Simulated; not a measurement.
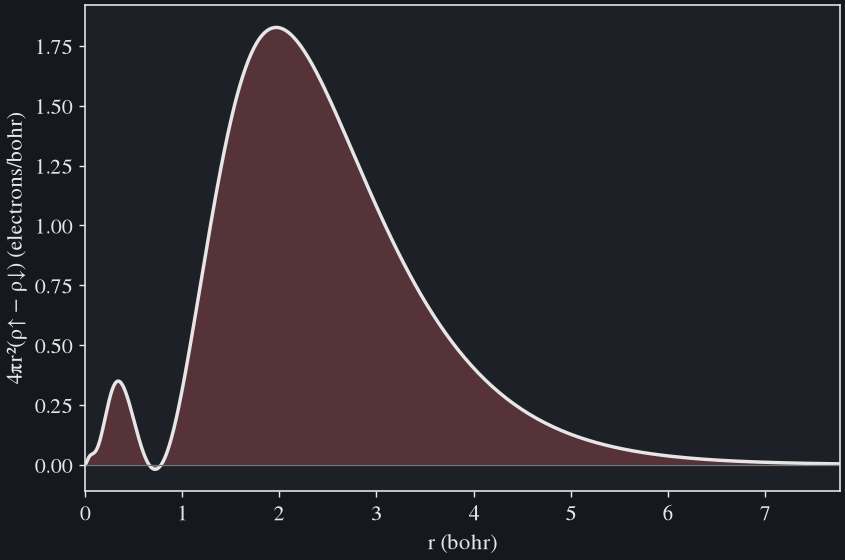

The neutral silicon atom; electrons: [Ne] 3s1 3p3 (high spin). Level of theory: scalar-relativistic Kohn-Sham, r2SCAN, spin-polarised, spherical densities, finite nucleus. Computed with the in-house radial solver.

The plot shows the radial spin density.

What does the plot show?

Answer. The curve integrates to 4 unpaired electrons, held by 3s (+1) and 3p (+3). Its largest value, 1.83 electrons/bohr, lies near r = 2.0 bohr. Regions of the opposite sign are negligible.

Timing: the run behind this took 0.19 s on one thread (processor not recorded).
